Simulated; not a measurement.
# Si_Al in AlN (P6_3mc), charge −1, part 2 of 2

Wanted: the geometry of Si_Al at charge −1 in AlN (P6_3mc), and the states that it brings. We take a cell of 72 host atoms with 1 Al taken out and 1 Si put in.

Plane-wave PAW DFT, r2SCAN and HSE06; relaxation and single points of a defect supercell at fixed charge in a uniform background.

So far: The starting structure; Geometry, r2SCAN.

**2. Geometry, r2SCAN (continued)**

Level of this step: plane-wave PAW DFT, r2SCAN; relaxation of all atoms of a supercell at fixed charge in a uniform background; PAW set soft_1.

The steps of the relaxation:

```tsv
step	energy less that of the first step (eV)	largest force component (eV/Å)
1	0.0000	1.6801
2	-1.3869	0.9776
3	-2.3333	1.5763
4	-2.9611	1.6310
5	-2.9121	2.2828
6	-3.4298	0.8570
7	-3.6057	0.4049
8	-3.6532	0.2718
9	-3.6811	0.2233
10	-3.7082	0.2025
11	-3.4032	1.5365
12	-3.7183	0.0657
13	-3.7191	0.0382
14	-3.7193	0.0114
```

Relaxation steps 5, 11 were tried and not accepted.

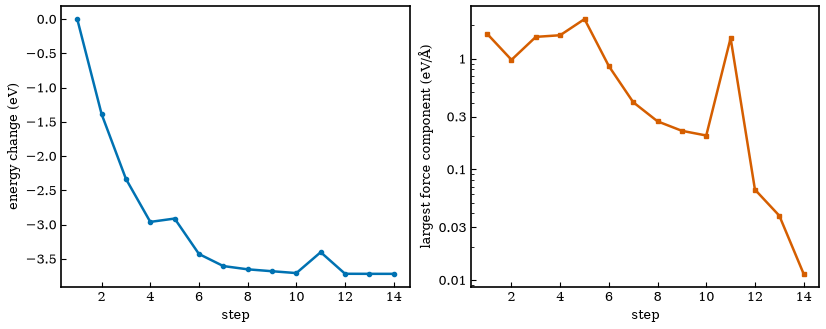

Energy and largest force along the relaxation.

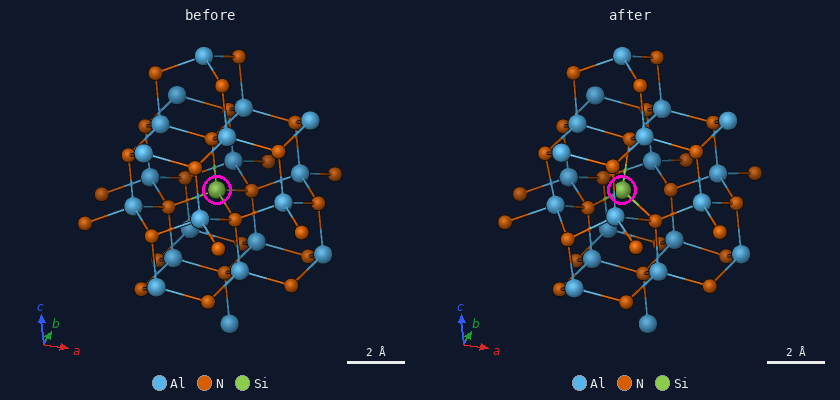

Before and after: the atoms that start within 5 Å of the centre. Si34, which moves most, is ringed if it is among them.

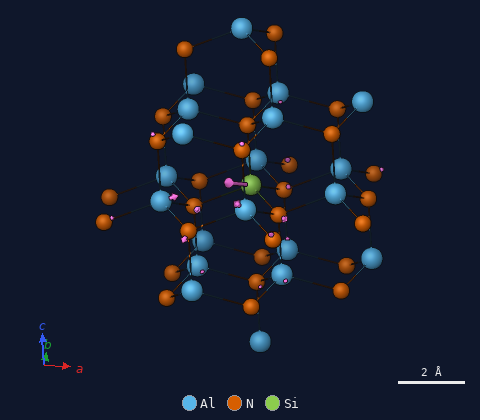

Displacements in the relaxation from the typed sites near the centre, exaggerated, the mean shift taken out; the longest in the cell stands for 0.66 Å.

The atoms that moved most (Å, from the sites as typed, ahead of the random displacement, the mean shift of all atoms taken out):

```tsv
atom	dx	dy	dz	length
Si34	0.000	-0.637	0.190	0.665
Al2	0.158	0.052	0.054	0.175
Al26	-0.158	0.052	0.052	0.174
N3	-0.001	-0.110	-0.089	0.141
N11	-0.021	0.103	-0.071	0.126
N35	0.024	0.096	-0.076	0.125
N27	-0.055	0.058	0.029	0.085
N8	-0.026	-0.031	0.074	0.084
```

The largest force component ends at 0.0114 eV/Å, within the tolerance of 0.02 eV/Å. The energy fell by 3.72 eV, counted from the randomly displaced start.

Neighbours of Si34 at the end:

```tsv
atom	distance (Å)
N11	1.797
N35	1.801
N40	1.816
Al2	2.443
Al26	2.444
N43	2.621
Al37	2.810
Al13	2.813
```

Among the bonds that opened: N43–Si34 1.89 to 2.62 Å.

**3. Geometry, HSE06**

A change of functional changes the forces, most of all where a carrier localises, so the structure is relaxed again under HSE06.

qm1.hrelax/input.yaml

```yaml
crystal:
  checkpoint: "../qm1.relax.run"
  host: checkpoint
total_charge: -1
basis:
  ecutwfc: 420
  xc_grid: 2
hamiltonian:
  xc: hse06
  pseudopotentials: { kind: paw, paw: { folder: soft_1 } }
kpoints:
  mp_grid: { grid: [1, 1, 1], shift: [0.25, 0.25, 0.25] }
scf:
  occupations: { method: fixed }
  max_iter: 100
output:
  forces: true
  charged_corrections:
    epsilon: [4.49, 4.49, 4.72]
    static_epsilon: [8.15, 8.15, 9.65]
    defect_position: [0.444444, 0.555556, 0.499602]
relax:
  f_tol: 0.03
  max_steps: 40
  escape_saddle: false
checkpoint:
  write: "../qm1.hrelax.run"
  compress: false
  write_wavefunctions: true
  write_every: 100000
```

The run is started by

```sh
dft run input.yaml --threads 8 --pin off --max-ram 18841MiB --backend cpu --events-out ev --progress --plain --runs-dir out
```

Numbers of over 12 decimals in the logs are rounded to 6 here.

Log:

```text
[...]
Warning: kpoints.mp_grid.shift: disabling space-group detection — at a shift other than 0 and half a step a hybrid functional's run that is held to the crystal's symmetry can end above its lowest state, and by default nothing tells of it, so the full k-mesh [...]
crystal.checkpoint: the structure is that of <dir>, a `relax` run, at its step 14: its result, under r2scan at a charge of -1 e; 72 atoms read, 0 with a starting moment; this deck's functional is hse06; no density is read with it (checkpoint.read); [...]
exact exchange: scf.exx.singularity resolves to wigner_seitz, which cuts the screened interaction at the faces of the exchange supercell's Wigner-Seitz cell, so that each pair interacts once, at the shortest of its separations (the periodic images that this [...]
[...]
davidson cushion auto → on  (no smearing: the cushion is to keep the highest requested band from converging to the state above it; pin scf.eigensolver.cushion to override)
Crystal: 72 atoms, lattice volume = 748.907 Å³
Basis set: ecut = 420 eV, 14685 PW (Γ), exchange–correlation on 128×128×144 points (8 copies of the dense FFT grid, shifted against one another)
Bands: 217, of which v1, the nominal top of the filled ones, is band 145 counted from 1 (144 counted from 0)
Symmetry: 1 space group operations
k-points: 1
[...]
SCF iter   1: F=—  HF=-33406.371467 eV  |F-HF|=—  |Δ(HF+E_count)|=         —  Δρ=1.35e-1  dr2=1.67e2  ethr=1.00e-1  ⟨swp⟩=5.0  Hψ=843  notcnv=0
[...]
SCF iter  12: F=-33357.449634 eV  HF=-33357.449634 eV  |F-HF|=1.61e-8  |Δ(HF+E_count)|=   1.15e-7  Δρ=2.31e-6  dr2=4.06e-8  ethr=6.99e-11  ⟨swp⟩=5.0  Hψ=605  notcnv=0
SCF 1 converged in 12 iterations: F = -33357.449634 eV  dr2 = 4.06e-8
[...]
Exchange kernel: α = 0.2500, screened, ω = 0.2079 Å⁻¹, Wigner–Seitz truncation, v(0) = 858.6100 eV·Å³, q-mesh 1×1×1, nearest image of the exchange supercell L = 9.32 Å, pair-density grid 45×45×48, without the augmentation charges, whose exchange is taken in [...]
Frozen-core exchange: fock
[...]
SCF iter   7: F=-33374.339381 eV  HF=-33374.339385 eV  |F-HF|=4.29e-6  |Δ(HF+E_count)|=   6.70e-5  Δρ=2.51e-5  dr2=9.76e-6  ethr=3.20e-8  ⟨swp⟩=4.0  Hψ=684  notcnv=0
SCF 2 stopped early in 7 iterations: F = -33374.339381 eV  dr2 = 9.76e-6
  Residual-converged pass: ⟨swp⟩=3.0  Hψ=551  notcnv=0  max |occ|·‖R‖ = 6.5e-6 eV (tolerance 6.7e-6 eV)  dr2=9.84e-6  dr2_onsite=8.54e-7  max |Δocc| = 0.0e0
hybrid outer 1: dexx = +1.050e-1 eV, tail = 5.16e-5 eV
SCF iter   1: F=—  HF=-33374.338813 eV  |F-HF|=—  |Δ(HF+E_count)|=         —  Δρ=1.73e-5  dr2=2.25e-6  ethr=8.90e-8  ⟨swp⟩=8.0  Hψ=534  notcnv=0
[...]
SCF iter   4: F=-33374.338813 eV  HF=-33374.338813 eV  |F-HF|=3.56e-9  |Δ(HF+E_count)|=   1.06e-8  Δρ=1.06e-6  dr2=6.60e-9  ethr=4.53e-11  ⟨swp⟩=4.0  Hψ=572  notcnv=0
SCF 3 converged in 4 iterations: F = -33374.338813 eV  dr2 = 6.60e-9
[...]
hybrid outer 2: dexx = +4.647e-7 eV, tail = 1.69e-8 eV, Δε = 8.39e-4 eV (about 1.83e-5 eV left of the loop's levels), ΔF = 2.54e-3 eV/Å (tail 1.69e-4)
relax step   1: F+E_penalty+E_count = -33374.33881333 eV  Δ(F+E_penalty+E_count) = +0.000e0 eV  max|allowed force component| = 7.502e-2 eV/Å  Δτ_max = 0.0000 Å  (23 SCF iters, accepted)
[...]
relax step   2: F+E_penalty+E_count = -33374.33937976 eV  Δ(F+E_penalty+E_count) = -5.664e-4 eV  max|allowed force component| = 4.117e-2 eV/Å  Δτ_max = 0.0041 Å  (10 SCF iters, accepted)
[...]
relax step   3: F+E_penalty+E_count = -33374.33955850 eV  Δ(F+E_penalty+E_count) = -1.787e-4 eV  max|allowed force component| = 6.268e-3 eV/Å  Δτ_max = 0.0018 Å  (9 SCF iters, accepted)
hybrid SCF converged: 2 outer / 9 inner (+0 warm-up), last move |dexx| = 4.22e-9 eV, tail = 1.22e-8 eV
Stability not checked: this state was not tested for a lower state beside it, because the functional holds exact exchange (a hybrid, or Hartree-Fock), whose exchange loop this test does not read (fock_operator; see scf.lower_state_search)
Free energy (F): -33374.339558 eV
[...]
Internal energy: -33374.339558 eV  (E = F + TS)
E sigma→0 (E₀):  -33374.339558 eV
Fermi energy:    9.778765 eV
[...]
--- Forces (eV/Å), atoms counted from 1 ---
  atom   1  Al    -0.00003239    -0.00031151    -0.00116772
  atom   2  Al     0.00265635     0.00014526    -0.00117031
  [... 6 atoms left out ...]
  atom   9  Al    -0.00224867    -0.00139126    -0.00250607
  [... 1 atom left out ...]
  atom  11  N      0.00459578     0.00277563     0.00218767
  [... 14 atoms left out ...]
  atom  26  Al    -0.00219002     0.00004427    -0.00137795
  [... 7 atoms left out ...]
  atom  34  Si    -0.00100380    -0.00463933     0.00348863
  atom  35  N     -0.00501884     0.00097095     0.00352488
  [... 4 atoms left out ...]
  atom  40  N      0.00055685     0.00104288    -0.00493470
  atom  41  Al    -0.00042518    -0.00033647     0.00012791
  [... 1 atom left out ...]
  atom  43  N      0.00016484     0.00626935    -0.00016793
  [... 1 atom left out ...]
  atom  45  Al    -0.00024695     0.00011922    -0.00168156
  [... 27 atoms left out ...]
  max |Σ_I F_I| component: 1.56e-4 eV/Å
[...]
--- Band table (eV) ---
[...]
guard bands above this table: 20 of the run's 217 bands. The solve was not asked for them (output.publish_guard_bands: true or output.eigenvalues: true publishes all)
--- Relaxed structure (3 steps of the walk, 3 accepted, 0 SCFs on fresh bases) ---
  F+E_penalty+E_count = -33374.33955850 eV   max|allowed force component| = 6.268e-3 eV/Å
  atoms:
    - { symbol: Al, position: [0.221246, 0.108927, 0.246534] }
    - { symbol: Al, position: [0.130929, 0.228190, 0.505472] }
    [... 6 atoms left out ...]
    - { symbol: Al, position: [0.224717, 0.448440, 0.246074] }
    [... 1 atom left out ...]
    - { symbol: N, position: [0.226239, 0.456801, 0.434017] }
    [... 14 atoms left out ...]
    - { symbol: Al, position: [0.430601, 0.228062, 0.505270] }
    [... 7 atoms left out ...]
    - { symbol: Si, position: [0.404760, 0.476187, 0.519312] }
    - { symbol: N, position: [0.563587, 0.455944, 0.433562] }
    [... 4 atoms left out ...]
    - { symbol: N, position: [0.444535, 0.555475, 0.689604] }
    - { symbol: Al, position: [0.555839, 0.778228, 0.257074] }
    [... 1 atom left out ...]
    - { symbol: N, position: [0.559559, 0.786030, 0.442072] }
    [... 1 atom left out ...]
    - { symbol: Al, position: [0.556273, 0.779147, 0.744652] }
    [... 27 atoms left out ...]
```

It took 2.5 min on 8 threads of Arm Neoverse V2, shared host; peak memory 1.9 GiB; 19 min of CPU time.

Relaxation path:

```tsv
step	energy less that of the first step (eV)	largest force component (eV/Å)
1	0.0000	0.0750
2	-0.0006	0.0412
3	-0.0007	0.0063
```

The largest force component ends at 0.0063 eV/Å, within the tolerance of 0.03 eV/Å. The energy fell by 0.00 eV.

Neighbours of Si34 at the end:

```tsv
atom	distance (Å)
N11	1.795
N35	1.799
N40	1.812
Al2	2.444
Al26	2.446
N43	2.616
Al37	2.808
Al13	2.811
```

**4. Single point on the relaxed structure**

This run also reports how far each state near the gap is spread.

qm1.hyb/input.yaml

```yaml
crystal:
  checkpoint: "../qm1.hrelax.run"
  host: checkpoint
total_charge: -1
basis:
  ecutwfc: 420
  xc_grid: 2
hamiltonian:
  xc: hse06
  pseudopotentials: { kind: paw, paw: { folder: soft_1 } }
kpoints:
  mp_grid: { grid: [1, 1, 1], shift: [0.25, 0.25, 0.25] }
scf:
  occupations: { method: fixed }
  max_iter: 100
output:
  forces: true
  charged_corrections:
    epsilon: [4.49, 4.49, 4.72]
    static_epsilon: [8.15, 8.15, 9.65]
    defect_position: [0.444444, 0.555556, 0.499602]
  eigenvalues: true
  eigenstates: { localisation: true }
  populations: true
checkpoint:
  read: "../qm1.hrelax.run"
  write: "../qm1.hyb.run"
  compress: false
  write_wavefunctions: false
  write_every: 100000
```

Log:

```text
[...]
Crystal: 72 atoms, lattice volume = 748.907 Å³
Basis set: ecut = 420 eV, 14685 PW (Γ), exchange–correlation on 128×128×144 points (8 copies of the dense FFT grid, shifted against one another)
Bands: 217, of which v1, the nominal top of the filled ones, is band 145 counted from 1 (144 counted from 0)
Symmetry: 1 space group operations
k-points: 1
[...]
Stability of the state it starts from, as read at its close in the unpolarized treatment: not read, because the functional holds exact exchange (a hybrid, or Hartree-Fock), whose exchange loop this test does not read (fock_operator)
[...]
Frozen-core exchange: fock
[...]
SCF iter   2: F=-33374.339558 eV  HF=-33374.339558 eV  |F-HF|=2.47e-10  |Δ(HF+E_count)|=  7.20e-10  Δρ=7.33e-7  dr2=1.23e-9  ethr=2.11e-12 (applied; sched 1.72e-12)  ⟨swp⟩=3.0  Hψ=520  notcnv=0
SCF 1 converged in 2 iterations: F = -33374.339558 eV  dr2 = 1.23e-9
[...]
[... 4 atoms left out ...]
  atom  40  N      0.00055479     0.00105635    -0.00475049
  atom  41  Al    -0.00042417    -0.00033393     0.00012695
  [... 1 atom left out ...]
  atom  43  N      0.00017305     0.00638388    -0.00023676
  [... 1 atom left out ...]
  atom  45  Al    -0.00024616     0.00011771    -0.00167931
  [... 27 atoms left out ...]
  max |Σ_I F_I| component: 1.67e-5 eV/Å
[...]
F Makov-Payne    = n/a  (the rows are of the electrons' constant alone; dft place-levels tells what screens the charge)
[...]
--- Band table (eV) ---
[...]
--- Löwdin populations: 72 sites ---
  site symbol       q [e]
     0     Al      1.8919
     1     Al      2.0235
  [... 6 atoms left out ...]
     8     Al      1.8898
  [... 1 atom left out ...]
    10      N      5.9970
  [... 14 atoms left out ...]
    25     Al      2.0206
  [... 7 atoms left out ...]
    33     Si      3.0897
    34      N      5.9957
  [... 4 atoms left out ...]
    39      N      5.9773
    40     Al      1.9132
  [... 1 atom left out ...]
    42      N      6.0601
  [... 1 atom left out ...]
    44     Al      1.8922
  [... 27 atoms left out ...]
  spilling = 0.008822 (of n_electrons = 290.000000)
[key lines of the parts left out:]
Free energy (F): -33374.339558 eV
Fermi energy:    9.778758 eV
```

Run time: 41 s. Hardware: 8 threads; peak memory 2 GiB.

States next to the filling edge at the first k-point, on the run's own zero (eigenstates.tsv). The participation number counts the atoms that a state is spread over, of 72; bands count from 0.

```tsv
spin	band	energy (eV)	occupation	participation	largest share on	share
both	139	5.818	2.00	34.7	N27	0.06
both	140	5.870	2.00	35.3	N43	0.07
both	141	5.925	2.00	21.1	N43	0.14
both	142	6.056	2.00	25.3	N43	0.12
both	143	6.591	2.00	3.7	N43	0.50
both	144	9.779	2.00	7.7	Si34	0.30
both	145	12.747	0.00	61.8	Si34	0.04
both	146	12.877	0.00	63.4	Al37	0.03
both	147	13.099	0.00	66.1	Al57	0.03
both	148	13.126	0.00	64.1	Al21	0.03
both	149	13.163	0.00	67.5	Al70	0.02
```

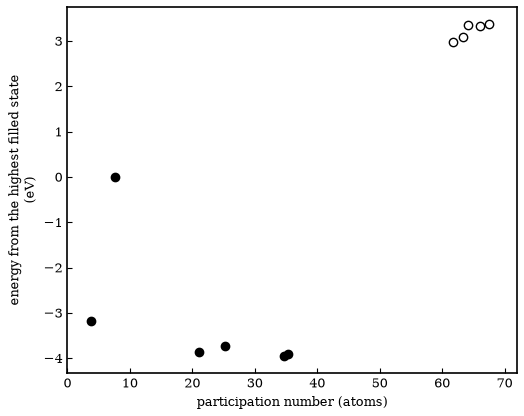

States next to the filling edge at the first k-point: energy against spread. Filled marks are occupied, open marks empty.

Under HSE06 at one point at (¼, ¼, ¼), the highest filled state is spread over 8 of 72 atoms, and the lowest empty one, 2.97 eV above it, is spread over 62 of 72 atoms.

Löwdin populations of the atoms near the centre, and their excess over far atoms of the same element, which can also hold differences between inequivalent host sites (the log counts sites from 0):

```tsv
atom	distance from the centre (Å)	electrons	excess
Si34	0.67	3.090	-
N11	1.88	5.997	-0.056
N35	1.89	5.996	-0.057
N40	1.89	5.977	-0.075
N43	1.95	6.060	0.007
Al2	2.99	2.024	0.128
Al26	2.99	2.021	0.125
Al41	3.01	1.913	0.017
```

**5. What came out**

```json
{
  "charge": "−1",
  "total moment": "none, the run has no spin polarisation",
  "energy gained in the first finished relaxation of this state as set up": "3.72 eV, from the randomly displaced start",
  "largest displacement from the ideal sites (HSE06)": "0.67 Å, counted against the far atoms",
  "neighbours of Si34 (HSE06)": "N 1.79, N 1.80, N 1.81, Al 2.44, Al 2.45, N 2.62 Å",
  "move of Si34 off its site": "0.67 Å",
  "highest filled state at the first k-point": "spread over 8 of 72 atoms",
  "lowest empty state at the first k-point": "2.97 eV above it, spread over 62 of 72 atoms"
}
```

**Reading.** At charge −1 the cell relaxes by 3.72 eV from its start (a figure that depends in part on that start) in its first finished relaxation; after the last one (HSE06) atoms stand up to 0.67 Å from the ideal sites; at the first k-point the highest filled state is spread over 8 of 72 atoms and the lowest empty one lies 2.97 eV above it. The energy fell by 3.719 eV from the randomly displaced start; against the sites as typed, Si34 ends farthest off, by 0.66 Å, once the mean shift is taken out. Si34 ends 0.67 Å from where it was put, so the defect's name tells the start alone. Under HSE06, first to last step the energy falls by 0.001 eV; the largest move, 0.005 Å, is that of N43. What this leaves open: one k-point off the zone centre stands for the whole zone.

[Logs are printed without paths, hosts, clocks, repeated set-up lines and the standing remarks that a program may print on its own settings, such as how far it seeks lower states.]

[Hosts, paths, dates, database ids (printed as entryN), source tags and the programs' standing remarks are cut or masked in the printed files.]

[A defect's name tells the site on which it was built; relaxed atoms can leave that site.]

[For some hosts the program warned that the k-mesh of the response run may be too coarse for force constants and the static dielectric constant; such warnings are not shown here.]
